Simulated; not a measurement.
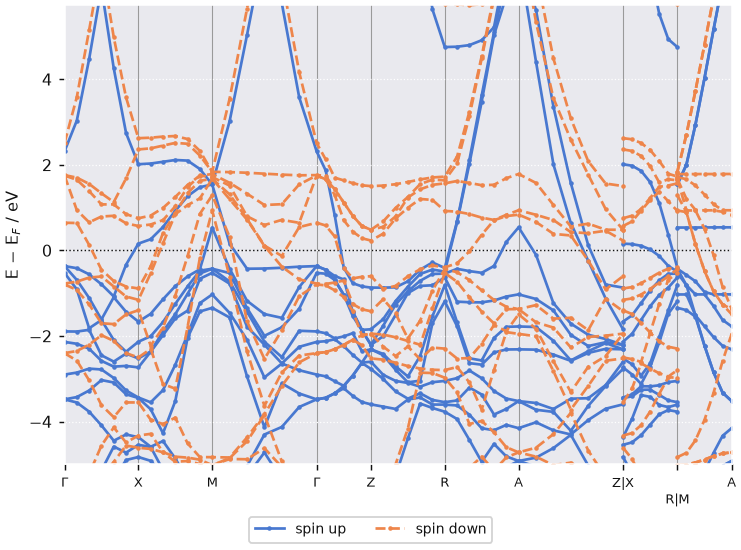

Band structure. Energies are counted from the Fermi level. The path has few k points, so lines between them are rough.

System: FePt, space group P4/mmm (No. 123), 2 atoms in the cell, FePt type.

```xyz
2
Lattice="2.7217 0.0000 0.0000 0.0000 2.7217 0.0000 0.0000 0.0000 3.7000" Properties=species:S:1:pos:R:3 pbc="T T T"
Fe    1.3608    1.3608    1.8500
Pt    0.0000    0.0000    0.0000
```

Method: DFT PBE, scalar-relativistic, plane waves, PAW, spin-polarised, 12×12×8 k mesh, Gaussian smearing of 0.05 eV.

Question: Metal, semiconductor or insulator?

Answer: A metal: bands cross the Fermi level along this path.

Question: Which levels at Γ lie nearest to the Fermi level?

Answer: At Γ the nearest levels lie 0.37 eV below and 0.65 eV above the Fermi level.

The cell is at 5 GPa in this functional. Spin-orbit coupling is left out, which matters for Pt.

Cost: the PBE single point behind this (2 atoms in its input) took 53 s of wall time on 4 threads of Intel Xeon 6975P-C (Granite Rapids), with a peak memory of 1.1 GiB. The host was shared, so the time is rough. The program was a development build.
